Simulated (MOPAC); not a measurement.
# C8H10O (4-ethylphenol) at PM6-DH2

Aim: the adiabatic ionisation energy of C8H10O (4-ethylphenol) at PM6-DH2, from 2 runs. 

The results are computed with MOPAC 23.2.5.

4 further runs of the same task are left out: 4 set aside as unsound or not needed.

**What was measured.**

From CRC Handbook of Chemistry and Physics, for the gas at 298.15 K: heat of formation -34.4 kcal/mol.

How close the calculation comes is told below.

### 1 The molecule

C8H10O: 19 atoms, total charge 0, spin state singlet. SMILES: `CCc1ccc(O)cc1`. All atoms were displaced at random from a relaxed shape. The run starts from this shape.

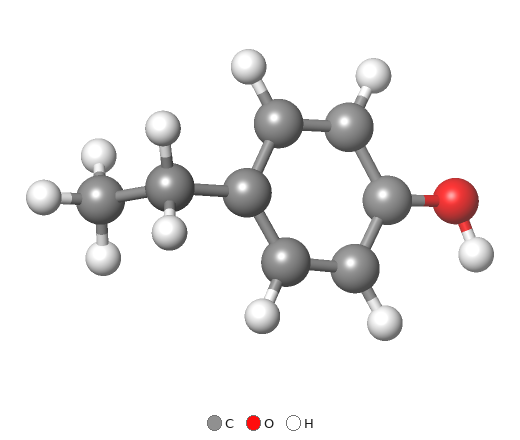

The structure, seen from a chosen angle (carbon grey, oxygen red, hydrogen white).

### 2 A geometry optimisation at PM6-DH2

calc.mop reads:

```
PM6-DH2 GNORM=0.05 BONDS PRECISE DISP CYCLES=300 EF AUX(PRECISION=6) THREADS=1
C8H10O optimise

C      1.923611 +1    -1.168097 +1    -1.534620 +1
C      1.937146 +1    -0.431840 +1    -0.215303 +1
C      0.552536 +1    -0.004389 +1     0.177499 +1
C      0.029625 +1     1.185266 +1    -0.202600 +1
C     -1.250686 +1     1.574908 +1     0.103738 +1
C     -2.058904 +1     0.710272 +1     0.851426 +1
O     -3.326671 +1     1.019731 +1     1.210054 +1
C     -1.560673 +1    -0.533316 +1     1.261454 +1
C     -0.272343 +1    -0.898918 +1     0.910663 +1
H      1.505154 +1    -0.543757 +1    -2.350776 +1
H      1.303972 +1    -2.058883 +1    -1.503838 +1
H      2.924906 +1    -1.471550 +1    -1.847123 +1
H      2.560912 +1     0.451602 +1    -0.294372 +1
H      2.361470 +1    -1.117848 +1     0.543754 +1
H      0.645200 +1     1.888183 +1    -0.775185 +1
H     -1.629618 +1     2.516928 +1    -0.186670 +1
H     -3.551980 +1     1.896584 +1     0.869045 +1
H     -2.192618 +1    -1.192744 +1     1.813966 +1
H      0.122786 +1    -1.862686 +1     1.233131 +1
```

Command:

```
mopac calc.mop
```

calc.out:

```text
MOPAC v23.2.5
PM6-DH2 CALCULATION RESULTS

 *  PM6-DH2    - CORRECT DISPERSION AND HYDROGEN BOND TERMS USING PM6-DH2
 *  PRECISE    - TIGHTER CRITERIA TO BE USED
 *  EF         - USE EF ROUTINE FOR MINIMUM SEARCH
 *  THREADS=1  - MULTI-THREADING NOT USED
 *  CYCLES=    - DO A MAXIMUM OF 300 STEPS
 *  GNORM      - EXIT WHEN GRADIENT NORM DROPS BELOW 0.050
 *  AUX        - OUTPUT AUXILIARY INFORMATION
 *  DISP       - PRINT DISPERSION AND HYDROGEN BOND ENERGIES
 *  BONDS      - FINAL BOND-ORDER MATRIX TO BE PRINTED
PM6-DH2 GNORM=0.05 BONDS PRECISE DISP CYCLES=300 EF AUX(PRECISION=6) THREADS=1
 C8H10O optimise

   ATOM   CHEMICAL          X               Y               Z
  NUMBER   SYMBOL      (ANGSTROMS)     (ANGSTROMS)     (ANGSTROMS)

     1       C          1.92361100  *  -1.16809700  *  -1.53462000  *
     2       C          1.93714600  *  -0.43184000  *  -0.21530300  *
     3       C          0.55253600  *  -0.00438900  *   0.17749900  *
     4       C          0.02962500  *   1.18526600  *  -0.20260000  *
     5       C         -1.25068600  *   1.57490800  *   0.10373800  *
     6       C         -2.05890400  *   0.71027200  *   0.85142600  *
     7       O         -3.32667100  *   1.01973100  *   1.21005400  *
     8       C         -1.56067300  *  -0.53331600  *   1.26145400  *
     9       C         -0.27234300  *  -0.89891800  *   0.91066300  *
    10       H          1.50515400  *  -0.54375700  *  -2.35077600  *
    11       H          1.30397200  *  -2.05888300  *  -1.50383800  *
    12       H          2.92490600  *  -1.47155000  *  -1.84712300  *
    13       H          2.56091200  *   0.45160200  *  -0.29437200  *
    14       H          2.36147000  *  -1.11784800  *   0.54375400  *
    15       H          0.64520000  *   1.88818300  *  -0.77518500  *
    16       H         -1.62961800  *   2.51692800  *  -0.18667000  *
    17       H         -3.55198000  *   1.89658400  *   0.86904500  *
    18       H         -2.19261800  *  -1.19274400  *   1.81396600  *
    19       H          0.12278600  *  -1.86268600  *   1.23313100  *

          CARTESIAN COORDINATES

    NO.       ATOM           X           Y           Z

     1         C          1.9236     -1.1681     -1.5346
     2         C          1.9371     -0.4318     -0.2153
     3         C          0.5525     -0.0044      0.1775
     4         C          0.0296      1.1853     -0.2026
     5         C         -1.2507      1.5749      0.1037
     6         C         -2.0589      0.7103      0.8514
     7         O         -3.3267      1.0197      1.2101
     8         C         -1.5607     -0.5333      1.2615
     9         C         -0.2723     -0.8989      0.9107
    10         H          1.5052     -0.5438     -2.3508
    11         H          1.3040     -2.0589     -1.5038
    12         H          2.9249     -1.4716     -1.8471
    13         H          2.5609      0.4516     -0.2944
    14         H          2.3615     -1.1178      0.5438
    15         H          0.6452      1.8882     -0.7752
    16         H         -1.6296      2.5169     -0.1867
    17         H         -3.5520      1.8966      0.8690
    18         H         -2.1926     -1.1927      1.8140
    19         H          0.1228     -1.8627      1.2331

           Empirical Formula: C8 H10 O  =    19 atoms

      MOLECULAR POINT GROUP   :   C1

      RHF CALCULATION, NO. OF DOUBLY OCCUPIED LEVELS = 24

          Geometry optimization using EF

          DIAGONAL MATRIX USED AS START HESSIAN

 CYCLE:     1 TIME:   0.016 TIME LEFT:  2.00D  GRAD.:   105.996 HEAT: -31.96149
 CYCLE:     2 TIME:   0.012 TIME LEFT:  2.00D  GRAD.:   123.891 HEAT: -32.13608
 CYCLE:     3 TIME:   0.008 TIME LEFT:  2.00D  GRAD.:    98.609 HEAT: -33.58154
 CYCLE:     4 TIME:   0.012 TIME LEFT:  2.00D  GRAD.:    36.566 HEAT: -35.57952
 CYCLE:     5 TIME:   0.016 TIME LEFT:  2.00D  GRAD.:    18.854 HEAT: -35.94731
 CYCLE:     6 TIME:   0.012 TIME LEFT:  2.00D  GRAD.:    14.820 HEAT: -36.04133
 CYCLE:     7 TIME:   0.008 TIME LEFT:  2.00D  GRAD.:    14.208 HEAT: -36.07962
 CYCLE:     8 TIME:   0.004 TIME LEFT:  2.00D  GRAD.:    16.268 HEAT: -36.11887
 CYCLE:     9 TIME:   0.008 TIME LEFT:  2.00D  GRAD.:    15.405 HEAT: -36.13814
 CYCLE:    10 TIME:   0.008 TIME LEFT:  2.00D  GRAD.:    10.212 HEAT: -36.19731
 CYCLE:    11 TIME:   0.008 TIME LEFT:  2.00D  GRAD.:    10.465 HEAT: -36.20733
 CYCLE:    12 TIME:   0.008 TIME LEFT:  2.00D  GRAD.:    11.923 HEAT: -36.22173
 CYCLE:    13 TIME:   0.008 TIME LEFT:  2.00D  GRAD.:     9.386 HEAT: -36.23594
 CYCLE:    14 TIME:   0.008 TIME LEFT:  2.00D  GRAD.:     7.019 HEAT: -36.25421
 CYCLE:    15 TIME:   0.008 TIME LEFT:  2.00D  GRAD.:     4.159 HEAT: -36.26837
 CYCLE:    16 TIME:   0.008 TIME LEFT:  2.00D  GRAD.:     3.306 HEAT: -36.27515
 CYCLE:    17 TIME:   0.008 TIME LEFT:  2.00D  GRAD.:     2.509 HEAT: -36.28032
 CYCLE:    18 TIME:   0.004 TIME LEFT:  2.00D  GRAD.:     2.685 HEAT: -36.28472
 CYCLE:    19 TIME:   0.008 TIME LEFT:  2.00D  GRAD.:     2.377 HEAT: -36.28830
 CYCLE:    20 TIME:   0.004 TIME LEFT:  2.00D  GRAD.:     2.750 HEAT: -36.28936
 CYCLE:    21 TIME:   0.008 TIME LEFT:  2.00D  GRAD.:     1.142 HEAT: -36.29211
 CYCLE:    22 TIME:   0.008 TIME LEFT:  2.00D  GRAD.:     0.977 HEAT: -36.29367
 CYCLE:    23 TIME:   0.008 TIME LEFT:  2.00D  GRAD.:     1.219 HEAT: -36.29585
 CYCLE:    24 TIME:   0.008 TIME LEFT:  2.00D  GRAD.:     1.097 HEAT: -36.29775
 CYCLE:    25 TIME:   0.004 TIME LEFT:  2.00D  GRAD.:     0.992 HEAT: -36.29962
 CYCLE:    26 TIME:   0.008 TIME LEFT:  2.00D  GRAD.:     0.907 HEAT: -36.30157
 CYCLE:    27 TIME:   0.004 TIME LEFT:  2.00D  GRAD.:     0.990 HEAT: -36.30251
 CYCLE:    28 TIME:   0.008 TIME LEFT:  2.00D  GRAD.:     0.546 HEAT: -36.30298
 CYCLE:    29 TIME:   0.008 TIME LEFT:  2.00D  GRAD.:     0.407 HEAT: -36.30327
 CYCLE:    30 TIME:   0.008 TIME LEFT:  2.00D  GRAD.:     0.348 HEAT: -36.30359
 CYCLE:    31 TIME:   0.004 TIME LEFT:  2.00D  GRAD.:     0.381 HEAT: -36.30381
 CYCLE:    32 TIME:   0.008 TIME LEFT:  2.00D  GRAD.:     0.349 HEAT: -36.30406
 CYCLE:    33 TIME:   0.008 TIME LEFT:  2.00D  GRAD.:     0.431 HEAT: -36.30452
 CYCLE:    34 TIME:   0.004 TIME LEFT:  2.00D  GRAD.:     0.549 HEAT: -36.30510
 CYCLE:    35 TIME:   0.008 TIME LEFT:  2.00D  GRAD.:     0.551 HEAT: -36.30567
 CYCLE:    36 TIME:   0.008 TIME LEFT:  2.00D  GRAD.:     0.455 HEAT: -36.30621
 CYCLE:    37 TIME:   0.004 TIME LEFT:  2.00D  GRAD.:     0.358 HEAT: -36.30663
 CYCLE:    38 TIME:   0.008 TIME LEFT:  2.00D  GRAD.:     0.366 HEAT: -36.30698
 CYCLE:    39 TIME:   0.008 TIME LEFT:  2.00D  GRAD.:     0.411 HEAT: -36.30736
 CYCLE:    40 TIME:   0.004 TIME LEFT:  2.00D  GRAD.:     0.458 HEAT: -36.30784
 CYCLE:    41 TIME:   0.008 TIME LEFT:  2.00D  GRAD.:     0.393 HEAT: -36.30829
 CYCLE:    42 TIME:   0.008 TIME LEFT:  2.00D  GRAD.:     0.245 HEAT: -36.30854
 CYCLE:    43 TIME:   0.004 TIME LEFT:  2.00D  GRAD.:     0.156 HEAT: -36.30864
 CYCLE:    44 TIME:   0.008 TIME LEFT:  2.00D  GRAD.:     0.118 HEAT: -36.30869
 CYCLE:    45 TIME:   0.004 TIME LEFT:  2.00D  GRAD.:     0.091 HEAT: -36.30873
 CYCLE:    46 TIME:   0.008 TIME LEFT:  2.00D  GRAD.:     0.058 HEAT: -36.30874
 CYCLE:    47 TIME:   0.008 TIME LEFT:  2.00D  GRAD.:     0.037 HEAT: -36.30875

     GRADIENT =  0.03661 IS LESS THAN CUTOFF =  0.05000

 -------------------------------------------------------------------------------
 PM6-DH2 GNORM=0.05 BONDS PRECISE DISP CYCLES=300 EF AUX(PRECISION=6) THREADS=1
 C8H10O optimise

     GEOMETRY OPTIMISED USING EIGENVECTOR FOLLOWING (EF).
     SCF FIELD WAS ACHIEVED

                              PM6-DH2 CALCULATION

          FINAL HEAT OF FORMATION =        -36.30875 KCAL/MOL =    -151.91580 KJ/MOL

          TOTAL ENERGY            =     -32449.97565 KCAL/MOL = ELECTRONIC ENERGY + CORE-CORE REPULSION
          ENERGY OF ATOMS         =      32415.51244 KCAL/MOL
                              SUM =        -34.46321 KCAL/MOL
          DISPERSION ENERGY       =         -1.84554 KCAL/MOL
                              SUM =        -36.30875 KCAL/MOL = FINAL HEAT OF FORMATION

          TOTAL ENERGY            =      -1407.16413 EV
          ELECTRONIC ENERGY       =      -6737.88695 EV
          CORE-CORE REPULSION     =       5330.72283 EV
          COSMO AREA              =        167.11 SQUARE ANGSTROMS
          COSMO VOLUME            =        164.11 CUBIC ANGSTROMS

          GRADIENT NORM           =          0.03661          =       0.00840 PER ATOM
          IONIZATION POTENTIAL    =          8.803373 EV
          HOMO LUMO ENERGIES (EV) =         -8.803  0.187
          NO. OF FILLED LEVELS    =         24
          MOLECULAR WEIGHT        =        122.1664         POINT GROUP:  C1

          MOLECULAR DIMENSIONS (Angstroms)

            Atom       Atom       Distance
            H    17    H    12     7.90227
            H    18    H    15     4.56890
            H    10    H    14     2.70293

          SCF CALCULATIONS        =         52

          WALL-CLOCK TIME         =      0.363 SECONDS
          COMPUTATION TIME        =      0.317 SECONDS

   ATOM   CHEMICAL          X               Y               Z
  NUMBER   SYMBOL      (ANGSTROMS)     (ANGSTROMS)     (ANGSTROMS)

     1       C          1.95020440  *  -1.18145514  *  -1.55291053  *
     2       C          1.93428243  *  -0.44356457  *  -0.21403891  *
     3       C          0.53756613  *  -0.03145119  *   0.16556702  *
     4       C          0.03542387  *   1.21541720  *  -0.23220721  *
     5       C         -1.26269859  *   1.60569921  *   0.10747137  *
     6       C         -2.04756390  *   0.71714347  *   0.85281742  *
     7       O         -3.33753826  *   1.01026137  *   1.23662882  *
     8       C         -1.57364014  *  -0.54011843  *   1.26386943  *
     9       C         -0.27719403  *  -0.90295558  *   0.91197901  *
    10       H          1.55504158  *  -0.55386181  *  -2.36062986  *
    11       H          1.33263938  *  -2.08704541  *  -1.51806242  *
    12       H          2.96640400  *  -1.48124331  *  -1.82992334  *
    13       H          2.59782750  *   0.44408004  *  -0.26606720  *
    14       H          2.37376013  *  -1.08758127  *   0.57543771  *
    15       H          0.66019855  *   1.89197401  *  -0.81490789  *
    16       H         -1.64639649  *   2.57174342  *  -0.20121277  *
    17       H         -3.62264801  *   1.90169847  *   0.92432705  *
    18       H         -2.21926403  *  -1.19768754  *   1.84088856  *
    19       H          0.10949200  *  -1.87518849  *   1.21780307  *

                             CARTESIAN COORDINATES

   1    C        1.950204401    -1.181455141    -1.552910529
   2    C        1.934282427    -0.443564571    -0.214038905
   3    C        0.537566126    -0.031451195     0.165567017
   4    C        0.035423865     1.215417203    -0.232207205
   5    C       -1.262698594     1.605699210     0.107471372
   6    C       -2.047563903     0.717143468     0.852817420
   7    O       -3.337538262     1.010261373     1.236628821
   8    C       -1.573640143    -0.540118435     1.263869432
   9    C       -0.277194034    -0.902955585     0.911979005
  10    H        1.555041580    -0.553861809    -2.360629859
  11    H        1.332639382    -2.087045413    -1.518062421
  12    H        2.966404000    -1.481243309    -1.829923344
  13    H        2.597827504     0.444080044    -0.266067198
  14    H        2.373760132    -1.087581267     0.575437712
  15    H        0.660198553     1.891974009    -0.814907887
  16    H       -1.646396490     2.571743423    -0.201212765
  17    H       -3.622648012     1.901698473     0.924327048
  18    H       -2.219264029    -1.197687536     1.840888562
  19    H        0.109492001    -1.875188489     1.217803073

           Empirical Formula: C8 H10 O  =    19 atoms

      MOLECULAR POINT GROUP   :   C1

                  EIGENVALUES
 -30.82213 -29.84411 -27.76567 -26.12718 -24.94917 -22.38853 -21.76447 -20.30669
 -18.61115 -16.61868 -16.07718 -15.16448 -14.71258 -14.50072 -14.37871 -14.02245
 -13.57579 -13.15614 -12.14636 -11.93115 -11.86489 -11.66652  -9.90318  -8.80337
   0.18681   0.43796   2.38025   2.56570   3.89926   4.10946   4.33425   4.56844
   4.70616   5.00690   5.11982   5.37591   5.55227   5.67326   5.75617   5.89724
   5.98859   6.05494   6.19267   6.33054   6.37647   6.79360

              NET ATOMIC CHARGES AND DIPOLE CONTRIBUTIONS

  ATOM NO.   TYPE          CHARGE      No. of ELECS.   s-Pop       p-Pop
    1          C          -0.449938        4.4499     1.08160     3.36834
    2          C          -0.237880        4.2379     1.07820     3.15968
    3          C          -0.044660        4.0447     1.09238     2.95228
    4          C          -0.075331        4.0753     1.10468     2.97065
    5          C          -0.344056        4.3441     1.10695     3.23710
    6          C           0.314357        3.6856     1.07990     2.60574
    7          O          -0.478493        6.4785     1.80671     4.67178
    8          C          -0.270321        4.2703     1.10425     3.16608
    9          C          -0.089012        4.0890     1.10727     2.98175
   10          H           0.150621        0.8494     0.84938
   11          H           0.151186        0.8488     0.84881
   12          H           0.144395        0.8556     0.85561
   13          H           0.137410        0.8626     0.86259
   14          H           0.138126        0.8619     0.86187
   15          H           0.144320        0.8557     0.85568
   16          H           0.163419        0.8366     0.83658
   17          H           0.320828        0.6792     0.67917
   18          H           0.177403        0.8226     0.82260
   19          H           0.147626        0.8524     0.85237
 DIPOLE           X         Y         Z       TOTAL
 POINT-CHG.     1.484     0.360    -0.853     1.749
 HYBRID        -0.462     0.451    -0.102     0.654
 SUM            1.022     0.812    -0.955     1.617

          ATOMIC ORBITAL ELECTRON POPULATIONS

     Atom    s        px        py        pz
    1  C   1.08160   1.16580   1.14153   1.06101
    2  C   1.07820   1.01455   1.11146   1.03368
    3  C   1.09238   0.97254   0.97194   1.00780
    4  C   1.10468   0.98196   1.00476   0.98394
    5  C   1.10695   1.03423   1.08892   1.11395
    6  C   1.07990   0.76852   0.93378   0.90344
    7  O   1.80671   1.39545   1.49159   1.78475
    8  C   1.10425   1.03326   1.03211   1.10070
    9  C   1.10727   0.96993   1.04283   0.96899
   10  H   0.84938
   11  H   0.84881
   12  H   0.85561
   13  H   0.86259
   14  H   0.86187
   15  H   0.85568
   16  H   0.83658
   17  H   0.67917
   18  H   0.82260
   19  H   0.85237

          BONDING CONTRIBUTION OF EACH M.O.

  1.3303  1.8090  1.9210  1.9114  1.8371  1.9380  1.8791  1.9462  1.9179  1.7419
  1.9044  1.8368  1.8106  1.7943  1.7017  1.7775  1.5672  1.7969  1.9473  1.9270
  1.4800  1.9902  1.8959  1.6938 -2.0715 -2.0319 -1.8912 -2.0447 -1.9610 -1.9018
 -1.9945 -1.9994 -1.9180 -1.9851 -1.9961 -1.9194 -1.9626 -1.9693 -1.9452 -1.9747
 -1.9747 -1.9807 -1.9763 -1.9645 -1.9630 -1.9300

            (VALENCIES)   BOND ORDERS

     1  C     (3.931)     2  C 0.998    12  H 0.972    10  H 0.971    11  H 0.971

     2  C     (3.961)     3  C 1.002     1  C 0.998    13  H 0.969    14  H 0.969

     3  C     (3.987)     4  C 1.441     9  C 1.399     2  C 1.002     6  C 0.099     7  O 0.015

     4  C     (3.971)     3  C 1.441     5  C 1.421    15  H 0.964     8  C 0.107

     5  C     (3.948)     4  C 1.421     6  C 1.385    16  H 0.958     9  C 0.105     7  O 0.054

     6  C     (3.904)     5  C 1.385     8  C 1.360     7  O 1.031     3  C 0.099

     7  O     (2.034)     6  C 1.031    17  H 0.878     5  C 0.054     8  C 0.035     3  C 0.015

     8  C     (3.956)     9  C 1.465     6  C 1.360    18  H 0.953     4  C 0.107     7  O 0.035    17  H 0.012

     9  C     (3.971)     8  C 1.465     3  C 1.399    19  H 0.963     5  C 0.105

    10  H     (0.977)     1  C 0.971

    11  H     (0.977)     1  C 0.971

    12  H     (0.979)     1  C 0.972

    13  H     (0.981)     2  C 0.969

    14  H     (0.981)     2  C 0.969

    15  H     (0.979)     4  C 0.964

    16  H     (0.973)     5  C 0.958

    17  H     (0.897)     7  O 0.878     8  C 0.012

    18  H     (0.969)     8  C 0.953

    19  H     (0.978)     9  C 0.963

 *                    *
 * JOB ENDED NORMALLY *
 *                    *

 TOTAL JOB TIME:             0.37 SECONDS

 == MOPAC DONE ==
```

It took 0.4 s on 1 thread of AMD EPYC 7R43 (Zen 3), shared host.

The path in brief:

| step | energy from the first frame kept (eV) | largest force (eV/Å) |
| --- | --- | --- |
| 0 | 0.0000 | 2.6753 |
| 2 | -0.0703 | 2.6604 |
| 4 | -0.1728 | 0.3895 |
| 6 | -0.1786 | 0.3512 |
| 8 | -0.1811 | 0.3058 |
| 10 | -0.1841 | 0.2147 |
| 12 | -0.1854 | 0.2139 |
| 14 | -0.1868 | 0.0922 |
| 16 | -0.1873 | 0.0462 |
| 18 | -0.1876 | 0.0525 |
| 20 | -0.1878 | 0.0192 |
| 22 | -0.1880 | 0.0224 |
| 24 | -0.1881 | 0.0179 |
| 26 | -0.1882 | 0.0196 |
| 28 | -0.1883 | 0.0072 |
| 30 | -0.1883 | 0.0057 |
| 32 | -0.1883 | 0.0078 |
| 34 | -0.1884 | 0.0088 |
| 36 | -0.1884 | 0.0059 |
| 38 | -0.1885 | 0.0068 |
| 40 | -0.1885 | 0.0077 |
| 42 | -0.1885 | 0.0030 |
| 44 | -0.1885 | 0.0015 |
| 46 | -0.1885 | 0.0006 |

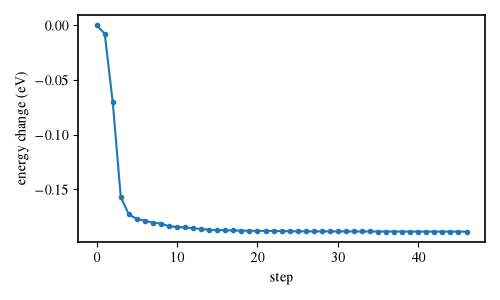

Energy along the run.

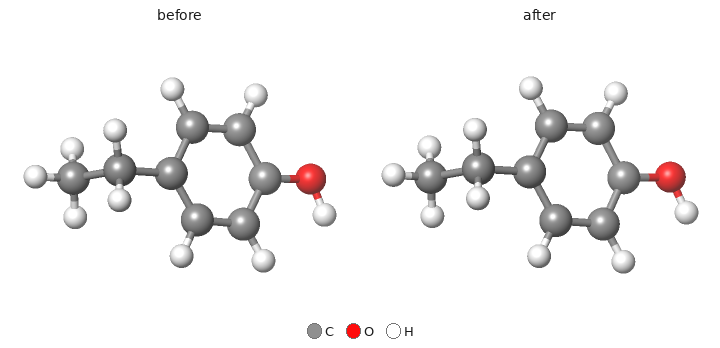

Before and after, at one scale.

After the run. Some bond lengths: C1–C2 1.529 Å, C2–C3 1.505 Å, C3–C4 1.402 Å, C4–C5 1.397 Å, C5–C6 1.400 Å, C6–O7 1.377 Å, C6–C8 1.405 Å, C3–C9 1.407 Å, C8–C9 1.391 Å, C1–H10 1.097 Å, C1–H11 1.097 Å, C1–H12 1.095 Å, C2–H13 1.109 Å, C2–H14 1.110 Å, C4–H15 1.090 Å, C5–H16 1.084 Å. Some angles: C1–C2–C3 111.3°, C2–C3–C4 120.3°, C2–C3–C9 120.1°, C4–C3–C9 119.6°, C3–C4–C5 120.8°, C4–C5–C6 118.2°, C5–C6–O7 122.6°, C5–C6–C8 122.3°, O7–C6–C8 115.1°, C6–C8–C9 118.3°.

[end of part 1 of 2]
